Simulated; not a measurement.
# The antisite Al_H in AlH3 (Fd-3m) at charge +2

Aim: the structure, spin and electronic states of Al_H in AlH3 (Fd-3m) with charge +2. The model is a cell of 64 host atoms with 1 H taken out and 1 Al put in.

Main program and level: unnamed code; plane-wave PAW DFT, PBEsol; relaxation and single points of a defect supercell at fixed charge in a uniform background.

## 1. Set-up

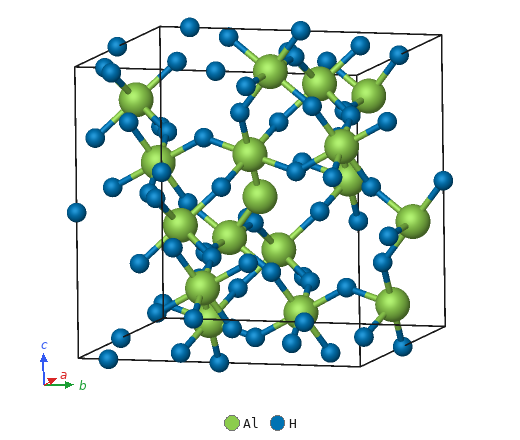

The cell as given, slightly off an axis (aluminium green, hydrogen blue). Bonds to atoms that aren't drawn are left out. Some periodic images of atoms are drawn too.

The cell holds 64 atoms: 17 Al and 47 H. Its edges and angles: a = 9.021 Å, b = 9.021 Å, c = 9.021 Å, α = 90.0°, β = 90.0°, γ = 90.0°. It derives from AlH3 (space group Fd-3m). Nearest the centre at fractional (0.500, 0.697, 0.500): Al32 at 0.00 Å, Al16 at 1.72 Å, Al6 at 1.72 Å, H58 at 2.36 Å, H48 at 2.36 Å, H42 at 2.36 Å, H64 at 2.36 Å, H20 at 2.51 Å. The cell carries charge +2.

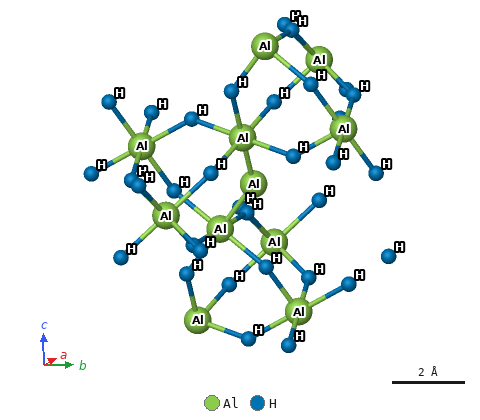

The atoms within 5 Å of the centre. Bonds to atoms that aren't drawn are left out.

The host's dielectric constants go in as inputs: 3.61 for the electrons alone, 7.73 with the ions, from a response run on this crystal (DFPT, PBEsol) at that run's own cell.

The cell's shortest repeat is 9.0 Å.

## 2. Relaxing the atoms, PBEsol

Each atom starts 0.05 Å or so off its site in a random direction: a symmetric start keeps its symmetry, and would miss off-centre moves and Jahn–Teller distortions. Forces are taken at one point at (¼, ¼, ¼). The cell holds 2 electrons fewer than the neutral one, with a uniform background that keeps it neutral on the whole.

qp2.relax/input.yaml

```yaml
crystal:
  lattice:
    - [9.02102757, 0.0, 0.0]
    - [0.0, 9.02102757, 0.0]
    - [0.0, 0.0, 9.02102757]
  atoms:
    - { symbol: Al, position: [0.125, 0.375, 0.875] }
    - { symbol: Al, position: [0.125, 0.875, 0.375] }
    - { symbol: Al, position: [0.625, 0.375, 0.375] }
    - { symbol: Al, position: [0.625, 0.875, 0.875] }
    - { symbol: Al, position: [0.375, 0.125, 0.875] }
    - { symbol: Al, position: [0.375, 0.625, 0.375] }
    - { symbol: Al, position: [0.875, 0.125, 0.375] }
    - { symbol: Al, position: [0.875, 0.625, 0.875] }
    - { symbol: Al, position: [0.375, 0.375, 0.625] }
    - { symbol: Al, position: [0.375, 0.875, 0.125] }
    - { symbol: Al, position: [0.875, 0.375, 0.125] }
    - { symbol: Al, position: [0.875, 0.875, 0.625] }
    - { symbol: Al, position: [0.125, 0.125, 0.625] }
    - { symbol: Al, position: [0.125, 0.625, 0.125] }
    - { symbol: Al, position: [0.625, 0.125, 0.125] }
    - { symbol: Al, position: [0.625, 0.625, 0.625] }
    - { symbol: H, position: [0.0, 0.0, 0.30329928] }
    - { symbol: H, position: [0.0, 0.5, 0.80329928] }
    - { symbol: H, position: [0.5, 0.0, 0.80329928] }
    - { symbol: H, position: [0.5, 0.5, 0.30329928] }
    - { symbol: H, position: [0.0, 0.0, 0.69670072] }
    - { symbol: H, position: [0.0, 0.5, 0.19670072] }
    - { symbol: H, position: [0.5, 0.0, 0.19670072] }
    - { symbol: H, position: [0.5, 0.5, 0.69670072] }
    - { symbol: H, position: [0.0, 0.30329928, 0.0] }
    - { symbol: H, position: [0.0, 0.80329928, 0.5] }
    - { symbol: H, position: [0.5, 0.30329928, 0.5] }
    - { symbol: H, position: [0.5, 0.80329928, 0.0] }
    - { symbol: H, position: [0.0, 0.19670072, 0.5] }
    - { symbol: H, position: [0.0, 0.69670072, 0.0] }
    - { symbol: H, position: [0.5, 0.19670072, 0.0] }
    - { symbol: H, position: [0.5, 0.69670072, 0.5] }
    - { symbol: H, position: [0.30329928, 0.0, 0.0] }
    - { symbol: H, position: [0.30329928, 0.5, 0.5] }
    - { symbol: H, position: [0.80329928, 0.0, 0.5] }
    - { symbol: H, position: [0.80329928, 0.5, 0.0] }
    - { symbol: H, position: [0.19670072, 0.0, 0.5] }
    - { symbol: H, position: [0.19670072, 0.5, 0.0] }
    - { symbol: H, position: [0.69670072, 0.0, 0.0] }
    - { symbol: H, position: [0.69670072, 0.5, 0.5] }
    - { symbol: H, position: [0.25, 0.25, 0.94670072] }
    - { symbol: H, position: [0.25, 0.75, 0.44670072] }
    - { symbol: H, position: [0.75, 0.25, 0.44670072] }
    - { symbol: H, position: [0.75, 0.75, 0.94670072] }
    - { symbol: H, position: [0.25, 0.25, 0.55329928] }
    - { symbol: H, position: [0.25, 0.75, 0.05329928] }
    - { symbol: H, position: [0.75, 0.25, 0.05329928] }
    - { symbol: H, position: [0.75, 0.75, 0.55329928] }
    - { symbol: H, position: [0.25, 0.44670072, 0.75] }
    - { symbol: H, position: [0.25, 0.94670072, 0.25] }
    - { symbol: H, position: [0.75, 0.44670072, 0.25] }
    - { symbol: H, position: [0.75, 0.94670072, 0.75] }
    - { symbol: H, position: [0.25, 0.05329928, 0.75] }
    - { symbol: H, position: [0.25, 0.55329928, 0.25] }
    - { symbol: H, position: [0.75, 0.05329928, 0.25] }
    - { symbol: H, position: [0.75, 0.55329928, 0.75] }
    - { symbol: H, position: [0.44670072, 0.25, 0.75] }
    - { symbol: H, position: [0.44670072, 0.75, 0.25] }
    - { symbol: H, position: [0.94670072, 0.25, 0.25] }
    - { symbol: H, position: [0.94670072, 0.75, 0.75] }
    - { symbol: H, position: [0.05329928, 0.25, 0.75] }
    - { symbol: H, position: [0.05329928, 0.75, 0.25] }
    - { symbol: H, position: [0.55329928, 0.25, 0.25] }
    - { symbol: H, position: [0.55329928, 0.75, 0.75] }
  supercell: [1, 1, 1]
  defects: [{ substitution: { at: 31, symbol: Al } }]
total_charge: 2
basis:
  ecutwfc: 420
  xc_grid: 2
hamiltonian:
  xc: pbesol
kpoints:
  mp_grid: { grid: [1, 1, 1], shift: [0.25, 0.25, 0.25] }
scf:
  occupations: { method: fixed }
  max_iter: 80
output:
  forces: true
  charged_corrections: { epsilon: 3.61, static_epsilon: 7.73 }
relax:
  f_tol: 0.02
  max_steps: 80
  random_displacement: { amplitude: 0.05, seed: 3764 }
checkpoint:
  write: "../qp2.relax.run"
  compress: false
  write_wavefunctions: true
  write_every: 100000
```

On the command line:

```bash
> dft run input.yaml --threads 4 --pin off --max-ram 7536MiB --backend cpu --events-out ev --progress --plain --runs-dir out
```

Numbers of over 12 decimals in the logs are rounded to 6 here.

The log of the run:

```text
[... repeated set-up lines and file paths are left out, and long positions are rounded to six places ...]
Engine: dft, aarch64-unknown-linux-gnu
Pseudopotentials: kind: paw
Pseudopotential: Al, paw, valence charge 3, recommended cutoff 420 eV (normal), Al.paw
Pseudopotential: H, paw, valence charge 1, recommended cutoff 420 eV (normal), H.paw
Functional definition: PBEsol
  exchange = pbesol_x
  correlation = pbesol_c
Crystal: 64 atoms, lattice volume = 734.122 Å³
Basis set: ecut = 420 eV, 14363 PW (Γ), exchange–correlation on 128×128×128 points (8 copies of the dense FFT grid, shifted against one another)
Bands: 112, of which v1, the nominal top of the filled ones, is band 48 counted from 1 (47 counted from 0)
Symmetry: 1 space group operations
k-points: 1
Non-local potential: Al, projectors of the file, l = 0: 2, l = 1: 2, l = 2: 1
Non-local potential: H, projectors of the file, l = 0: 2, l = 1: 1
PAW form: soft (Blöchl's): semilocal exchange-correlation on the pseudo side does not see the compensation charge
PAW frozen core: Al, regenerated for the run's functional, and the local potential with it (the file was generated under x = pbe(κ = 0.804, μ = 0.219515), c = pbe(β = 0.066725))
PAW one-centre angular grid: Al, 110 points (default); XC on 64 Gauss nodes
PAW one-centre angular grid: H, 110 points (default); XC on 64 Gauss nodes
Initial density: superposition of atomic densities (neutral atoms scaled as one to the charged cell's electrons: chi_scale 0, normalization atom), corrected by the library's trained network
Initial wavefunctions: pseudopotential atomic-orbital guess
Functional: x = pbesol(κ = 0.804, μ = 0.123457), c = pbesol(β = 0.046)
SCF iter   1: F=—  HF=-9637.361722 eV  |F-HF|=—  |Δ(HF+E_count)|=         —  Δρ=8.53e-3  dr2=2.20e0  ethr=1.77e-3  ⟨swp⟩=5.0  Hψ=383  notcnv=0  defer=62
preconditioner: auto → Resta (q_TF=auto, 1.944 Å⁻¹)  ε∞=2.6  [insulator: Δε(μ)=1.811 eV  Ē_g=10.727 eV  n_scr=80 (ndim 8)  ℏωp=13.4 eV  f_vac=0.139  ε∞_Penn≈2.6  vacuum switching on, ρ_ref=8.3e-3 e/Å³]
SCF iter   2: F=—  HF=-9636.807185 eV  |F-HF|=—  |Δ(HF+E_count)|=   5.55e-1  Δρ=4.75e-3  dr2=1.94e-1  ethr=1.77e-3  ⟨swp⟩=3.0  Hψ=125  notcnv=0  defer=62
SCF iter   3: F=—  HF=-9636.775762 eV  |F-HF|=—  |Δ(HF+E_count)|=   3.14e-2  Δρ=2.01e-3  dr2=3.60e-2  ethr=2.02e-4  ⟨swp⟩=2.0  Hψ=104  notcnv=0  defer=62
SCF iter   4: F=—  HF=-9636.771888 eV  |F-HF|=—  |Δ(HF+E_count)|=   3.87e-3  Δρ=3.06e-4  dr2=9.46e-4  ethr=3.75e-5  ⟨swp⟩=3.0  Hψ=105  notcnv=0  defer=62
SCF iter   5: F=—  HF=-9636.772821 eV  |F-HF|=—  |Δ(HF+E_count)|=   9.33e-4  Δρ=7.93e-5  dr2=1.04e-4  ethr=9.85e-7  ⟨swp⟩=2.0  Hψ=162  notcnv=0  defer=62
SCF iter   6: F=—  HF=-9636.772857 eV  |F-HF|=—  |Δ(HF+E_count)|=   3.56e-5  Δρ=2.63e-5  dr2=1.10e-5  ethr=1.08e-7  ⟨swp⟩=2.0  Hψ=86  notcnv=0  defer=62
SCF iter   7: F=-9636.772866 eV  HF=-9636.772866 eV  |F-HF|=3.73e-7  |Δ(HF+E_count)|=   9.26e-6  Δρ=9.10e-6  dr2=1.62e-6  ethr=1.04e-8  ⟨swp⟩=4.0  Hψ=260  notcnv=0
SCF 1 converged in 7 iterations: F = -9636.772866 eV  dr2 = 1.62e-6
  greatest PAW one-centre occupation: 0.745 electrons in one spin orbital (limit 2), on the Al atom at site 31 (counted from 0), in its partial waves of l = 0
relax step   1: F+E_penalty+E_count = -9636.77286575 eV  Δ(F+E_penalty+E_count) = +0.000e0 eV  max|allowed force component| = 1.775e1 eV/Å  Δτ_max = 0.0000 Å  (7 SCF iters, dr2 threshold 1.00e-5 eV, accepted)
[... the SCF cycles and remarks between the steps are left out from here to the last step ...]
relax step   2: F+E_penalty+E_count = -9645.25781607 eV  Δ(F+E_penalty+E_count) = -8.485e0 eV  max|allowed force component| = 8.938e0 eV/Å  Δτ_max = 0.1949 Å  (5 SCF iters, dr2 threshold 1.00e-4 eV, accepted)
relax step   3: F+E_penalty+E_count = -9649.28970921 eV  Δ(F+E_penalty+E_count) = -4.032e0 eV  max|allowed force component| = 4.746e0 eV/Å  Δτ_max = 0.1948 Å  (5 SCF iters, dr2 threshold 1.00e-4 eV, accepted)
relax step   4: F+E_penalty+E_count = -9650.75966026 eV  Δ(F+E_penalty+E_count) = -1.470e0 eV  max|allowed force component| = 3.016e0 eV/Å  Δτ_max = 0.1948 Å  (5 SCF iters, dr2 threshold 1.00e-4 eV, accepted)
relax step   5: F+E_penalty+E_count = -9651.52894065 eV  Δ(F+E_penalty+E_count) = -7.693e-1 eV  max|allowed force component| = 1.967e0 eV/Å  Δτ_max = 0.1949 Å  (5 SCF iters, dr2 threshold 1.00e-4 eV, accepted)
relax step   6: F+E_penalty+E_count = -9651.97623034 eV  Δ(F+E_penalty+E_count) = -4.473e-1 eV  max|allowed force component| = 1.334e0 eV/Å  Δτ_max = 0.1989 Å  (5 SCF iters, dr2 threshold 1.00e-4 eV, accepted)
relax step   7: F+E_penalty+E_count = -9652.25756365 eV  Δ(F+E_penalty+E_count) = -2.813e-1 eV  max|allowed force component| = 9.385e-1 eV/Å  Δτ_max = 0.1950 Å  (5 SCF iters, dr2 threshold 1.00e-4 eV, accepted)
relax step   8: F+E_penalty+E_count = -9652.44806531 eV  Δ(F+E_penalty+E_count) = -1.905e-1 eV  max|allowed force component| = 6.422e-1 eV/Å  Δτ_max = 0.1950 Å  (4 SCF iters, dr2 threshold 1.00e-4 eV, accepted)
relax step   9: F+E_penalty+E_count = -9652.58450849 eV  Δ(F+E_penalty+E_count) = -1.364e-1 eV  max|allowed force component| = 4.892e-1 eV/Å  Δτ_max = 0.2000 Å  (4 SCF iters, dr2 threshold 1.00e-4 eV, accepted)
relax step  10: F+E_penalty+E_count = -9652.71347175 eV  Δ(F+E_penalty+E_count) = -1.290e-1 eV  max|allowed force component| = 3.224e-1 eV/Å  Δτ_max = 0.1939 Å  (4 SCF iters, dr2 threshold 1.00e-4 eV, accepted)
relax step  11: F+E_penalty+E_count = -9652.84152592 eV  Δ(F+E_penalty+E_count) = -1.281e-1 eV  max|allowed force component| = 3.092e-1 eV/Å  Δτ_max = 0.1967 Å  (4 SCF iters, dr2 threshold 4.51e-5 eV, accepted)
relax step  12: F+E_penalty+E_count = -9652.96956603 eV  Δ(F+E_penalty+E_count) = -1.280e-1 eV  max|allowed force component| = 2.831e-1 eV/Å  Δτ_max = 0.1972 Å  (4 SCF iters, dr2 threshold 4.15e-5 eV, accepted)
relax step  13: F+E_penalty+E_count = -9653.08026946 eV  Δ(F+E_penalty+E_count) = -1.107e-1 eV  max|allowed force component| = 1.129e-1 eV/Å  Δτ_max = 0.1950 Å  (4 SCF iters, dr2 threshold 6.72e-5 eV, accepted)
relax step  14: F+E_penalty+E_count = -9652.99979468 eV  Δ(F+E_penalty+E_count) = +8.047e-2 eV  max|allowed force component| = 4.127e-1 eV/Å  Δτ_max = 0.2000 Å  (6 SCF iters, dr2 threshold 2.03e-6 eV, rejected (line search))
relax step  15: F+E_penalty+E_count = -9653.10775988 eV  Δ(F+E_penalty+E_count) = -2.749e-2 eV  max|allowed force component| = 7.917e-2 eV/Å  Δτ_max = 0.0972 Å  (7 SCF iters, accepted)
relax step  16: F+E_penalty+E_count = -9653.12392434 eV  Δ(F+E_penalty+E_count) = -1.616e-2 eV  max|allowed force component| = 4.315e-2 eV/Å  Δτ_max = 0.1000 Å  (5 SCF iters, dr2 threshold 9.96e-7 eV, accepted)
relax step  17: F+E_penalty+E_count = -9653.14316154 eV  Δ(F+E_penalty+E_count) = -1.924e-2 eV  max|allowed force component| = 1.095e-1 eV/Å  Δτ_max = 0.1494 Å  (6 SCF iters, dr2 threshold 5.53e-7 eV, accepted)
relax step  18: F+E_penalty+E_count = -9653.17576034 eV  Δ(F+E_penalty+E_count) = -3.260e-2 eV  max|allowed force component| = 1.616e-1 eV/Å  Δτ_max = 0.1953 Å  (5 SCF iters, dr2 threshold 3.56e-6 eV, accepted)
relax step  19: F+E_penalty+E_count = -9653.19900106 eV  Δ(F+E_penalty+E_count) = -2.324e-2 eV  max|allowed force component| = 2.354e-1 eV/Å  Δτ_max = 0.1943 Å  (5 SCF iters, dr2 threshold 2.61e-5 eV, accepted)
relax step  20: F+E_penalty+E_count = -9653.17621220 eV  Δ(F+E_penalty+E_count) = +2.279e-2 eV  max|allowed force component| = 3.894e-1 eV/Å  Δτ_max = 0.2000 Å  (5 SCF iters, dr2 threshold 5.54e-5 eV, rejected (line search))
relax step  21: F+E_penalty+E_count = -9653.21855700 eV  Δ(F+E_penalty+E_count) = -1.956e-2 eV  max|allowed force component| = 9.934e-2 eV/Å  Δτ_max = 0.0814 Å  (7 SCF iters, accepted)
relax step  22: F+E_penalty+E_count = -9653.22155268 eV  Δ(F+E_penalty+E_count) = -2.996e-3 eV  max|allowed force component| = 7.262e-2 eV/Å  Δτ_max = 0.1000 Å  (5 SCF iters, dr2 threshold 1.76e-6 eV, accepted)
relax step  23: F+E_penalty+E_count = -9653.22348459 eV  Δ(F+E_penalty+E_count) = -1.932e-3 eV  max|allowed force component| = 2.318e-2 eV/Å  Δτ_max = 0.0287 Å  (5 SCF iters, dr2 threshold 9.39e-7 eV, accepted)
SCF iter   1: F=—  HF=-9653.225069 eV  |F-HF|=—  |Δ(HF+E_count)|=         —  Δρ=8.82e-4  dr2=3.96e-3  ethr=4.07e-5  ⟨swp⟩=4.0  Hψ=204  notcnv=0  defer=62
SCF iter   2: F=—  HF=-9653.224284 eV  |F-HF|=—  |Δ(HF+E_count)|=   7.85e-4  Δρ=4.50e-4  dr2=1.02e-3  ethr=4.12e-6  ⟨swp⟩=1.0  Hψ=120  notcnv=0  defer=62
SCF iter   3: F=—  HF=-9653.224027 eV  |F-HF|=—  |Δ(HF+E_count)|=   2.57e-4  Δρ=1.70e-5  dr2=2.64e-6  ethr=1.06e-6  ⟨swp⟩=2.0  Hψ=100  notcnv=0  defer=60
SCF iter   4: F=—  HF=-9653.224240 eV  |F-HF|=—  |Δ(HF+E_count)|=   2.13e-4  Δρ=5.09e-6  dr2=2.61e-7  ethr=1.04e-10  ⟨swp⟩=5.0  Hψ=308  notcnv=0
SCF iter   5: F=-9653.224240 eV  HF=-9653.224240 eV  |F-HF|=1.39e-8  |Δ(HF+E_count)|=   1.88e-7  Δρ=1.17e-6  dr2=2.24e-8  ethr=1.04e-10  ⟨swp⟩=4.0  Hψ=260  notcnv=0
SCF 24 converged in 5 iterations: F = -9653.224240 eV  dr2 = 2.24e-8
relax step  24: F+E_penalty+E_count = -9653.22423991 eV  Δ(F+E_penalty+E_count) = -7.553e-4 eV  max|allowed force component| = 1.486e-2 eV/Å  Δτ_max = 0.0157 Å  (5 SCF iters, accepted)
NSCF: frozen V_eff on 1 k-points
the band table was solved once a step of the walk had ended and its energy, with any forces and stress, was formed, with the checks that follow a solve (892 applications of the Hamiltonian). They found nothing against the state; [...]
SCF converged after 5 iterations
Free energy (F): -9653.224240 eV
Harris-Foulkes:  -9653.224240 eV  (|F-HF|=1.39e-8)
Internal energy: -9653.224240 eV  (E = F + TS)
E sigma→0 (E₀):  -9653.224240 eV
Fermi energy:    -0.004664 eV
--- Per-component energies (eV) ---
  E_band       = -367.038347
  E_kinetic    = 1026.879927
  E_local      = -1512.296667  (includes V_loc(G=0)·N_el)
  E_nonlocal   = 234.056358
  E_hartree    = 493.190828
  E_xc         = -1066.646674
  E_vxc        = -1012.789046  (∫ρ·V_xc dr)
  E_paw        = -7751.690070  (= ΣΔE_a)
  E_vpaw       = -89.212364  (= ΣTr[D̂ρ^β])
  E_aug_tail   = -0.058298  (compensation charges beyond the density's cutoff)
  E_ewald      = -1076.985007
  E_core_change = 0.325363  (= ΣΔE_core)
  E_smearing   = -0.000000  (= −TS)
  E_closure    = 0.000000  (closes the sum)
  E_deformation_potential = 15.502124  (in the stress; not in F)
  Σ components = -9653.224240   (vs F -9653.224240, Δ=0.00e0)
--- Forces (eV/Å), atoms counted from 1 ---
  atom   1  Al     0.00161851     0.00330623     0.00140615
  atom   2  Al     0.00220153     0.00429895    -0.00320847
  [... 3 atoms left out ...]
  atom   6  Al    -0.00099105    -0.01485539     0.00012465
  [... 9 atoms left out ...]
  atom  16  Al    -0.00406520    -0.00038568     0.00185427
  [... 3 atoms left out ...]
  atom  20  H     -0.00261183     0.00404394     0.00108716
  [... 3 atoms left out ...]
  atom  24  H     -0.00148118    -0.00259273    -0.00056503
  [... 7 atoms left out ...]
  atom  32  Al     0.00088050     0.00932283     0.00073437
  [... 1 atom left out ...]
  atom  34  H      0.00197918     0.00496415    -0.00167834
  [... 7 atoms left out ...]
  atom  42  H     -0.00550174     0.00070655    -0.00652182
  [... 5 atoms left out ...]
  atom  48  H     -0.00172858    -0.00032831     0.00020458
  [... 9 atoms left out ...]
  atom  58  H      0.00130015     0.00451746     0.00575029
  [... 5 atoms left out ...]
  atom  64  H      0.00057636    -0.00115025     0.00066675
  max |Σ_I F_I| component: 6.73e-5 eV/Å
--- Charged-cell corrections in eV (Makov–Payne, q = +2.000 e, ε = 7.730) ---
  F (periodic)     = -9653.224240  (uncorrected; the corrections below are reported, never added to it)
  E_corr1          = +1.171794  (monopole, q²α_M/2εL)
  F Makov-Payne    = -9652.052446  (F + E_corr1; no measured alignment; for a localised charge, not one spread in a band: unchecked)
  no potential alignment in this run, which stands beside a crystal: run the host's input off dft write-host-input, and read the two finished runs by dft place-levels (neither reads a slab, a wire or a sheet, whose cell leaves a vacuum)
--- Band table (eV) ---
  k-point 0: bands = ["-8.8942", "-8.3508", "-8.1093", "-8.0934", [... 104 left out ...] "9.6612", "9.7192", "9.7814", "9.9194"]
--- Relaxed structure (24 steps of the walk, 22 accepted, 0 SCFs on fresh bases) ---
  F+E_penalty+E_count = -9653.22423991 eV   max|allowed force component| = 1.486e-2 eV/Å
  atoms:
    - { symbol: Al, position: [0.134078, 0.372719, 0.885010] }
    - { symbol: Al, position: [0.109984, 0.873449, 0.376665] }
    [... 3 atoms left out ...]
    - { symbol: Al, position: [0.365436, 0.597404, 0.356831] }
    [... 9 atoms left out ...]
    - { symbol: Al, position: [0.642190, 0.612161, 0.639912] }
    [... 3 atoms left out ...]
    - { symbol: H, position: [0.469261, 0.466740, 0.273187] }
    [... 3 atoms left out ...]
    - { symbol: H, position: [0.524931, 0.480249, 0.712137] }
    [... 7 atoms left out ...]
    - { symbol: Al, position: [0.408065, 0.920197, 0.457257] }
    [... 1 atom left out ...]
    - { symbol: H, position: [0.349658, 0.529001, 0.527048] }
    [... 7 atoms left out ...]
    - { symbol: H, position: [0.264472, 0.758883, 0.448867] }
    [... 5 atoms left out ...]
    - { symbol: H, position: [0.746376, 0.748121, 0.552122] }
    [... 9 atoms left out ...]
    - { symbol: H, position: [0.457592, 0.739352, 0.273624] }
    [... 5 atoms left out ...]
    - { symbol: H, position: [0.546567, 0.741402, 0.736732] }
```

Elapsed: 56 s, on 4 threads of Arm Neoverse V1, shared host; peak memory 0.78 GiB; 3.4 min of CPU time.

(Part 1 of 2 ends here.)

[Logs are printed without paths, hosts, clocks, repeated set-up lines and the standing remarks that a program may print on its own settings, such as how far it seeks lower states.]

[Hosts, paths, dates, database ids (printed as entryN), source tags and the programs' standing remarks are cut or masked in the printed files.]

[A defect's name tells the site on which it was built; relaxed atoms can leave that site.]

[For some hosts the program warned that the k-mesh of the response run may be too coarse for force constants and the static dielectric constant; such warnings are not shown here.]
